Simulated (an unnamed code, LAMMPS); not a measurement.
**Gaps and forces of glassy 79TiO2-21SiO2 (mol %) (99 atoms) up the ladder of functionals**

What does exact exchange change in glassy 79TiO2-21SiO2 (mol %) (99 atoms)?

Main program and level: unnamed code; Kohn-Sham DFT, PBE, PAW (set soft_2), plane waves.

## 1. The starting structure

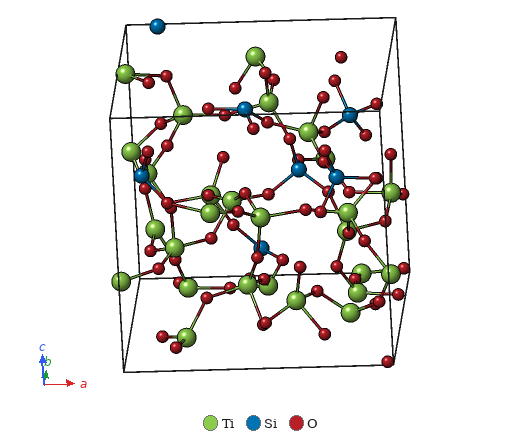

The starting structure, seen slightly off an axis (titanium green, silicon blue, oxygen red). Bonds to atoms that aren't drawn are left out. Some periodic images of atoms are drawn too.

The cell holds 99 atoms: 26 Ti, 7 Si and 66 O. Cell: a = 11.376 Å, b = 11.376 Å, c = 11.376 Å, α = 90.0°, β = 90.0°, γ = 90.0°. 99 atoms (26 Ti, 7 Si, 66 O) placed at random at 3.23 g/cm³, melted at 4000 K for 10 ps at fixed volume with the Morse and Coulomb pair potential with partial charges (Pedone, Malavasi, Menziani, Cormack and Segre, J. Phys. Chem. B 110, 11780 (2006)). Quenched from 4000 K to 300 K at 50 K/ps and fixed volume, held 10 ps at zero pressure.

What the set-up can't give: The quench rate of 50 K/ps far exceeds what a furnace or splat quench reaches, so expect more defects and frozen-in strain than in a real sample. The starting topology of bonds comes from the classical model, and needn't be the one that DFT or experiment would give. Only the Γ point is sampled, in a cell whose shortest periodic width is 11 Å.

## 2. How the cell was made

A classical potential makes the cell, at a small fraction of what the same run would cost in DFT.

This step: classical MD, Morse and Coulomb pair potential with partial charges (Pedone, Malavasi, Menziani, Cormack and Segre, J. Phys. Chem. B 110, 11780 (2006)) (LAMMPS 22 Jul 2025 - Update 4).

Contents of in.lmp:

```
# melt-quench of Ti26Si7O66
units metal
atom_style charge
boundary p p p
region box block 0 10.8727 0 10.8727 0 10.8727
create_box 3 box
mass 1 47.8670   # Ti
mass 2 28.0850   # Si
mass 3 15.9990   # O
create_atoms 1 random 26 464543 NULL overlap 1.5 maxtry 2000
create_atoms 2 random 7 464550 NULL overlap 1.5 maxtry 2000
create_atoms 3 random 66 464557 NULL overlap 1.5 maxtry 2000
pair_style hybrid/overlay pedone 5.5 coul/long 8.0
pair_coeff * * coul/long
pair_coeff 1 3 pedone 0.024235 2.254703 2.708943 1   # Ti-O
pair_coeff 2 3 pedone 0.340554 2.006700 2.100000 1   # Si-O
pair_coeff 3 3 pedone 0.042395 1.379316 3.618701 22   # O-O
set type 1 charge 2.4
set type 2 charge 2.4
set type 3 charge -1.2
kspace_style pppm 1.0e-4
neigh_modify delay 0 every 1 check yes
thermo_style custom step time temp pe press density
thermo_modify norm yes
timestep 0.002
thermo 100
min_style cg
minimize 1e-4 1e-4 200 2000
reset_timestep 0
velocity all create 4000 464544 mom yes dist gaussian
fix lim all nve/limit 0.05
fix lan all langevin 4000 4000 0.2 464545 zero yes
thermo 500
run 1000 post no
# [... 7 lines left out ...]
fix md all nvt temp 4000 300 0.2
run 37000 post no
unfix md
thermo 1666
fix md all npt temp 300 300 0.2 iso 0 0 2
run 5000 post no
unfix md
write_dump all custom glass.dump id type xs ys zs modify sort id
```

Run with:

```bash
lmp -in in.lmp -log none -nocite
```

Numbers of over 12 decimals in the logs are rounded to 6 here.

What it wrote:

```text
LAMMPS (22 Jul 2025 - Update 4)
Created orthogonal box = (0 0 0) to (10.8727 10.8727 10.8727)
Created 26 atoms
Created 7 atoms
Created 66 atoms
PPPM initialization ...
  G vector (1/distance) = 0.38248421
  grid = 12 12 12
  estimated relative force accuracy = 6.8213824e-05
   Step          Time           Temp          PotEng         Press         Density
         0   0              0             -3.7383564      746738.98      3.226025
        84   0.168          0             -15.838645      12535.958      3.226025
Minimization stats:
  Stopping criterion = energy tolerance
  Energy initial, next-to-last, final =
     -3.73835635973583  -15.8376523991028  -15.8386448065596
  Force two-norm initial, final = 330.69601 1.8356466
  Iterations, force evaluations = 84 111
   Step          Time           Temp          PotEng         Press         Density
         0   0              4000          -15.838645      54643.277      3.226025
       500   1              2048.4791     -15.642388      70586.035      3.226025
      1000   2              2015.4297     -15.646832      96218.886      3.226025
   Step          Time           Temp          PotEng         Press         Density
      1000   2              2015.4297     -15.646832      96218.886      3.226025
      1666   3.332          3997.4985     -15.178769      60109.664      3.226025
      2499   4.998          4200.3811     -15.209148      93348.382      3.226025
      3332   6.664          4266.3802     -15.307299      77999.485      3.226025
      4165   8.33           3992.7831     -15.25739       40138.285      3.226025
      4998   9.996          3589.7341     -15.310177      124625.97      3.226025
      5831   11.662         4103.8849     -15.271018      118983.16      3.226025
[... 1 line left out ...]
   Step          Time           Temp          PotEng         Press         Density
[... 12 lines left out ...]
   Step          Time           Temp          PotEng         Press         Density
[... 1 line left out ...]
     43316   86.632         266.26209     -15.938843      7109.9522      2.9985417
     44982   89.964         317.5628      -15.935542      4791.2372      2.8217448
     46648   93.296         284.3792      -15.941322      7400.5788      2.8383906
     48000   96             288.28192     -15.942693      10047.377      2.816502
```

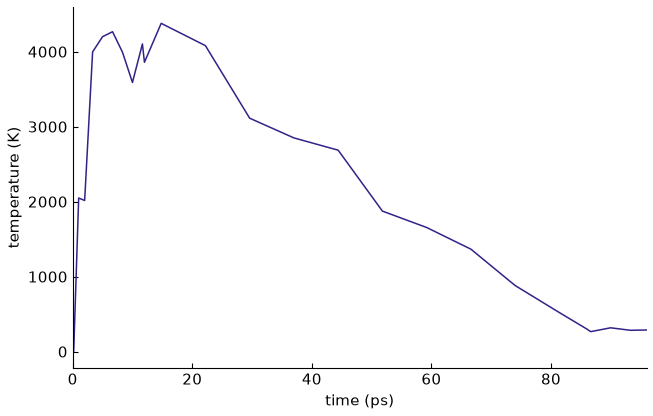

Temperature, plotted against time.

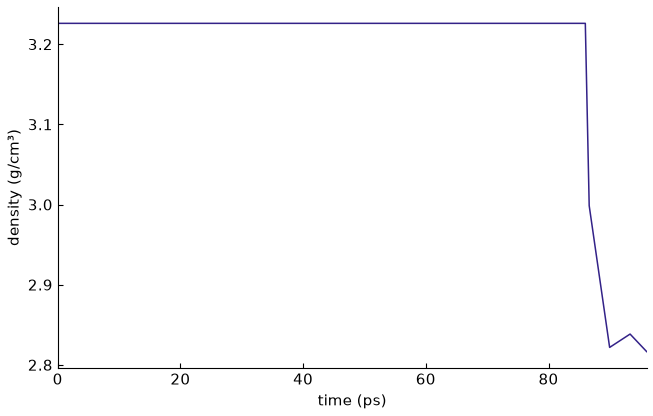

Density against time.

## 3. Plane-wave single point

The first run fixes the reference, at a cutoff of 420 eV.

Contents of input.yaml:

```yaml
crystal:
  lattice:
    - [11.37601, 0.0, 0.0]
    - [0.0, 11.37601, 0.0]
    - [0.0, 0.0, 11.37601]
  atoms:
    - { symbol: Ti, position: [0.39256, 0.53901, 0.46636] }
    - { symbol: Ti, position: [0.708, 0.31242, 0.81023] }
    - { symbol: Ti, position: [0.35017, 0.02637, 0.60685] }
    - { symbol: Ti, position: [0.18694, 0.34111, 0.35958] }
    - { symbol: Ti, position: [0.098, 0.60552, 0.33762] }
    - { symbol: Ti, position: [0.51635, 0.27069, 0.49532] }
    - { symbol: Ti, position: [0.29457, 0.81431, 0.38932] }
    - { symbol: Ti, position: [0.47698, 0.94698, 0.88133] }
    - { symbol: Ti, position: [0.71454, 0.95506, 0.46861] }
    - { symbol: Ti, position: [0.96, 0.84808, 0.3674] }
    - { symbol: Ti, position: [0.02811, 0.48921, 0.99425] }
    - { symbol: Ti, position: [0.99739, 0.14658, 0.30375] }
    - { symbol: Ti, position: [0.10001, 0.35709, 0.64899] }
    - { symbol: Ti, position: [0.50287, 0.6288, 0.09506] }
    - { symbol: Ti, position: [0.22017, 0.2509, 0.03812] }
    - { symbol: Ti, position: [0.80886, 0.58434, 0.31823] }
    - { symbol: Ti, position: [0.44971, 0.3486, 0.20334] }
    - { symbol: Ti, position: [0.83664, 0.32541, 0.48464] }
    - { symbol: Ti, position: [0.22399, 0.60503, 0.78428] }
    - { symbol: Ti, position: [0.82814, 0.6845, 0.0376] }
    - { symbol: Ti, position: [0.6442, 0.11695, 0.22173] }
    - { symbol: Ti, position: [0.82316, 0.98016, 0.00472] }
    - { symbol: Ti, position: [0.01662, 0.70672, 0.60771] }
    - { symbol: Ti, position: [0.82848, 0.29494, 0.10192] }
    - { symbol: Ti, position: [0.53943, 0.6644, 0.80313] }
    - { symbol: Ti, position: [0.2003, 0.70866, 0.06686] }
    - { symbol: Si, position: [0.48427, 0.22356, 0.93948] }
    - { symbol: Si, position: [0.09864, 0.09609, 0.73635] }
    - { symbol: Si, position: [0.63507, 0.68752, 0.52734] }
    - { symbol: Si, position: [0.82242, 0.05985, 0.72285] }
    - { symbol: Si, position: [0.46525, 0.88611, 0.14903] }
    - { symbol: Si, position: [0.84537, 0.5552, 0.7841] }
    - { symbol: Si, position: [0.1174, 0.99097, 0.99405] }
    - { symbol: O, position: [0.62388, 0.8329, 0.5123] }
    - { symbol: O, position: [0.06833, 0.61169, 0.49742] }
    - { symbol: O, position: [0.15686, 0.85526, 0.03336] }
    - { symbol: O, position: [0.50698, 0.24625, 0.08273] }
    - { symbol: O, position: [0.76202, 0.61297, 0.16959] }
    - { symbol: O, position: [0.7895, 0.0004, 0.85001] }
    - { symbol: O, position: [0.71212, 0.26378, 0.2023] }
    - { symbol: O, position: [0.36817, 0.85751, 0.25468] }
    - { symbol: O, position: [0.9455, 0.68164, 0.31717] }
    - { symbol: O, position: [0.1316, 0.0275, 0.85473] }
    - { symbol: O, position: [0.99166, 0.9907, 0.30848] }
    - { symbol: O, position: [0.10365, 0.23725, 0.74751] }
    - { symbol: O, position: [0.41322, 0.91087, 0.02111] }
    - { symbol: O, position: [0.52279, 0.62275, 0.45732] }
    - { symbol: O, position: [0.75584, 0.4542, 0.75808] }
    - { symbol: O, position: [0.80242, 0.87548, 0.36432] }
    - { symbol: O, position: [0.9026, 0.19686, 0.4187] }
    - { symbol: O, position: [0.89395, 0.63202, 0.67568] }
    - { symbol: O, position: [0.9432, 0.20976, 0.17402] }
    - { symbol: O, position: [0.68316, 0.29587, 0.51202] }
    - { symbol: O, position: [0.08869, 0.44794, 0.31099] }
    - { symbol: O, position: [0.97897, 0.0015, 0.01256] }
    - { symbol: O, position: [0.74699, 0.06258, 0.10541] }
    - { symbol: O, position: [0.12214, 0.36382, 0.00345] }
    - { symbol: O, position: [0.96791, 0.82555, 0.52676] }
    - { symbol: O, position: [0.3575, 0.68104, 0.07115] }
    - { symbol: O, position: [0.29747, 0.6642, 0.44471] }
    - { symbol: O, position: [0.95213, 0.48924, 0.84944] }
    - { symbol: O, position: [0.16917, 0.48457, 0.7098] }
    - { symbol: O, position: [0.96456, 0.06959, 0.71054] }
    - { symbol: O, position: [0.13387, 0.80954, 0.36469] }
    - { symbol: O, position: [0.55047, 0.77177, 0.14271] }
    - { symbol: O, position: [0.17036, 0.60493, 0.93931] }
    - { symbol: O, position: [0.16292, 0.6473, 0.20072] }
    - { symbol: O, position: [0.45332, 0.41021, 0.54063] }
    - { symbol: O, position: [0.13199, 0.71018, 0.71437] }
    - { symbol: O, position: [0.13433, 0.19984, 0.33066] }
    - { symbol: O, position: [0.33922, 0.91817, 0.49963] }
    - { symbol: O, position: [0.44379, 0.14774, 0.56642] }
    - { symbol: O, position: [0.80945, 0.83052, 0.03753] }
    - { symbol: O, position: [0.76074, 0.0072, 0.60694] }
    - { symbol: O, position: [0.98133, 0.64592, 0.04038] }
    - { symbol: O, position: [0.74415, 0.63803, 0.45475] }
    - { symbol: O, position: [0.61085, 0.65068, 0.66225] }
    - { symbol: O, position: [0.91228, 0.42817, 0.08512] }
    [... 15 atom lines left out ...]
    - { symbol: O, position: [0.52192, 0.0917, 0.91067] }
    - { symbol: O, position: [0.29851, 0.30628, 0.17164] }
    - { symbol: O, position: [0.76892, 0.18951, 0.73809] }
    - { symbol: O, position: [0.53449, 0.00794, 0.17631] }
    - { symbol: O, position: [0.82646, 0.4359, 0.365] }
    - { symbol: O, position: [0.4995, 0.49213, 0.17131] }
kpoints:
  mp_grid: { grid: [1, 1, 1] }
hamiltonian:
  xc: pbe
scf:
  occupations: { method: fixed }
output:
  forces: true
  stress: true
  populations: true
  dos:
    method: { smearing: { sigma: 0.08 } }
    de: 0.1
    projected: { site_lists: { O: [O], Si: [Si], Ti: [Ti] } }
  eigenvalues: true
  write_density: true
  write_potential: true
  volumetric_format: npy
```

Run with:

```bash
dft run input.yaml --threads 4 --pin off --max-ram 8192MiB --backend cpu --events-out ev --progress --plain --runs-dir out
```

What it wrote:

```text
Engine: dft, x86_64-unknown-linux-gnu
Pseudopotentials: kind: paw
Pseudopotential: Ti, paw, valence charge 12, recommended cutoff 420 eV (normal), Ti.paw
Pseudopotential: Si, paw, valence charge 4, recommended cutoff 420 eV (normal), Si.paw
Pseudopotential: O, paw, valence charge 6, recommended cutoff 420 eV (normal), O.paw
[... 5 lines on functional and potentials left out ...]
Crystal: 99 atoms, lattice volume = 1472.210 Å³
Basis set: ecut = 420 eV, 28671 PW (Γ), exchange–correlation on 160×160×160 points (8 copies of the dense FFT grid, shifted against one another)
Bands: 467, of which v1, the nominal top of the filled ones, is band 368 counted from 1 (367 counted from 0)
Symmetry: 1 space group operations
Space group: P1 (ITA 1), of the structure as read, at distance tolerance 1.1e-4 Å
k-points: 1
[... 7 lines on functional and potentials left out ...]
Initial density: superposition of atomic densities (neutral atoms: chi_scale 0, normalization atom), corrected by the library's trained network
Initial wavefunctions: pseudopotential atomic-orbital guess
Functional: x = pbe(κ = 0.804, μ = 0.219515), c = pbe(β = 0.066725)
SCF iter   1: F=—  HF=-107007.844513 eV  |F-HF|=—  |Δ(HF+E_count)|=         —  Δρ=4.09e-3  dr2=3.60e-1  ethr=1.77e-3  ⟨swp⟩=4.0  Hψ=1526  notcnv=0  defer=96
preconditioner: auto → Resta (q_TF=auto, 2.431 Å⁻¹)  ε∞=5.4  [insulator: Δε(μ)=2.843 eV  Ē_g=10.549 eV  n_scr=364 (ndim 8)  ℏωp=22.2 eV  f_vac=0.203  ε∞_Penn≈5.4]
SCF iter   2: F=—  HF=-107007.812234 eV  |F-HF|=—  |Δ(HF+E_count)|=   3.23e-2  Δρ=2.20e-3  dr2=7.28e-2  ethr=4.89e-5  ⟨swp⟩=3.0  Hψ=626  notcnv=0  defer=96
SCF iter   3: F=—  HF=-107007.809452 eV  |F-HF|=—  |Δ(HF+E_count)|=   2.78e-3  Δρ=1.10e-3  dr2=3.17e-2  ethr=9.89e-6  ⟨swp⟩=3.0  Hψ=574  notcnv=0  defer=97
SCF iter   4: F=—  HF=-107007.807927 eV  |F-HF|=—  |Δ(HF+E_count)|=   1.52e-3  Δρ=5.56e-4  dr2=7.40e-3  ethr=4.31e-6  ⟨swp⟩=3.0  Hψ=574  notcnv=0  defer=97
SCF iter   5: F=—  HF=-107007.807203 eV  |F-HF|=—  |Δ(HF+E_count)|=   7.25e-4  Δρ=2.72e-4  dr2=1.47e-3  ethr=1.01e-6  ⟨swp⟩=2.0  Hψ=710  notcnv=0  defer=97
SCF iter   6: F=—  HF=-107007.807281 eV  |F-HF|=—  |Δ(HF+E_count)|=   7.88e-5  Δρ=1.59e-4  dr2=4.58e-4  ethr=2.00e-7  ⟨swp⟩=2.0  Hψ=711  notcnv=0  defer=97
SCF iter   7: F=—  HF=-107007.807346 eV  |F-HF|=—  |Δ(HF+E_count)|=   6.48e-5  Δρ=6.76e-5  dr2=7.84e-5  ethr=6.22e-8  ⟨swp⟩=2.0  Hψ=601  notcnv=0  defer=95
SCF iter   8: F=—  HF=-107007.807290 eV  |F-HF|=—  |Δ(HF+E_count)|=   5.64e-5  Δρ=3.07e-5  dr2=1.63e-5  ethr=1.07e-8  ⟨swp⟩=2.0  Hψ=805  notcnv=0  defer=94
SCF iter   9: F=—  HF=-107007.807298 eV  |F-HF|=—  |Δ(HF+E_count)|=   7.67e-6  Δρ=1.85e-5  dr2=5.70e-6  ethr=2.21e-9  ⟨swp⟩=2.0  Hψ=611  notcnv=0  defer=94
SCF iter  10: F=—  HF=-107007.807299 eV  |F-HF|=—  |Δ(HF+E_count)|=   1.19e-6  Δρ=8.16e-6  dr2=1.22e-6  ethr=7.75e-10  ⟨swp⟩=2.0  Hψ=611  notcnv=0  defer=94
SCF iter  11: F=—  HF=-107007.807299 eV  |F-HF|=—  |Δ(HF+E_count)|=   3.84e-7  Δρ=3.11e-6  dr2=1.91e-7  ethr=1.66e-10  ⟨swp⟩=2.0  Hψ=588  notcnv=0  defer=94
SCF iter  12: F=-107007.807299 eV  HF=-107007.807299 eV  |F-HF|=9.69e-9  |Δ(HF+E_count)|=   1.20e-7  Δρ=2.14e-6  dr2=8.51e-8  ethr=1.36e-11  ⟨swp⟩=17.0  Hψ=3377  notcnv=0
SCF 1 converged in 12 iterations: F = -107007.807299 eV  dr2 = 8.51e-8
  greatest PAW one-centre occupation: 0.999 electrons in one spin orbital (limit 2), on the Ti atom at site 21 (counted from 0), in its partial waves of l = 0
SCF converged after 12 iterations
Free energy (F): -107007.807299 eV
Harris-Foulkes:  -107007.807299 eV  (|F-HF|=9.69e-9)
Internal energy: -107007.807299 eV  (E = F + TS)
E sigma→0 (E₀):  -107007.807299 eV
Fermi energy:    3.486693 eV
--- Per-component energies (eV) ---
  E_band       = -8537.405169
  E_kinetic    = 19073.014354
  E_local      = -72411.559110  (includes V_loc(G=0)·N_el)
  E_nonlocal   = 3438.118282
  E_hartree    = 28942.481291
  E_xc         = -7820.097094
  E_vxc        = -9747.046425  (∫ρ·V_xc dr)
  E_paw        = -41239.742272  (= ΣΔE_a)
  E_vpaw       = -6775.066378  (= ΣTr[D̂ρ^β])
  E_aug_tail   = 0.166568  (compensation charges beyond the density's cutoff)
  E_ewald      = -36990.189317
  E_smearing   = -0.000000  (= −TS)
  E_closure    = 0.000000  (closes the sum)
  Σ components = -107007.807299   (vs F -107007.807299, Δ=0.00e0)
--- Forces (eV/Å), atoms counted from 1 ---
  atom   1  Ti    -0.10750896    -1.11078727    -0.58352678
  atom   2  Ti     1.62030438    -0.17443283     1.84058320
  atom   3  Ti    -2.24984670     0.97767164     1.83986047
  atom   4  Ti     2.54961148     1.43360711     0.92899676
  atom   5  Ti    -0.60149375     1.13204086     1.87393216
  atom   6  Ti     1.71241413     1.52078621     0.05582009
  atom   7  Ti    -2.16985385     0.05889589    -0.69082382
  atom   8  Ti    -1.28713831    -0.17300822    -0.64054468
  atom   9  Ti    -0.12950265    -1.22356438    -1.48418936
  atom  10  Ti     1.12162047    -0.40184906     0.74332653
  atom  11  Ti    -2.13918470     1.66594484    -1.63974673
  atom  12  Ti    -2.71106837    -1.35490341    -0.37154655
  atom  13  Ti    -1.84914826     0.43246392    -0.29698412
  atom  14  Ti    -0.31154248     0.41703696    -1.36938223
[...]
atom  98  O      0.48811087    -0.16362994    -0.22902232
  atom  99  O      0.38725157    -0.02782759     0.93005793
  max |Σ_I F_I| component: 1.45e-4 eV/Å
--- Stress (GPa, compression-positive) ---
        7.264029      -0.228261       0.148459
       -0.228261       9.684132       0.373703
        0.148459       0.373703       5.789880
  P = ⅓ Tr σ = 7.5793 GPa (75.793 kbar)
--- Band table (eV) ---
  k-point 0: bands = ["-52.9797", "-52.7363", "-52.7214", "-52.6703", [... 451 levels ...], "9.0901", "9.1057", "9.1630", "9.2168", "9.2235", "9.2662", "9.3032", "9.3419", "9.3526", "9.3905", "9.4259", "9.4778"]
--- Löwdin populations: 99 sites ---
  site symbol       q [e]
     0     Ti     10.6304
     1     Ti     10.6051
     2     Ti     10.6286
[...]
98      O      6.6194
  spilling = 0.005086 (of n_electrons = 736.000000)
```

The job ended after 15 s (4 threads of Intel Xeon 6975P-C (Granite Rapids), shared host; peak memory 2.2 GiB).

Numbers from this run:

| Property | Result |
| --- | --- |
| free energy | -107007.8073 eV |
| free energy per atom | -1080.8869 eV/atom |
| SCF cycles | 12 |
| pressure | 7.579 GPa |
| r.m.s. force component | 1.043 eV/Å |
| longest force | 4.198 eV/Å |
| Fermi energy | 3.487 eV |
| gap (highest filled to lowest empty level) | 2.743 eV |
| spilling of the projection | 0.005086 |

The r.m.s. force component of 1.0 eV/Å and the pressure of 7.6 GPa set the scale for the differences below.

[end of part 1 of 3]

[Logs are printed without paths, hosts, clocks, repeated set-up lines and the standing remarks that a program may print on its own settings, such as how far it seeks lower states.]

[Hosts, paths, dates, database ids (printed as entryN), source tags and the programs' standing remarks are cut or masked in the printed files.]
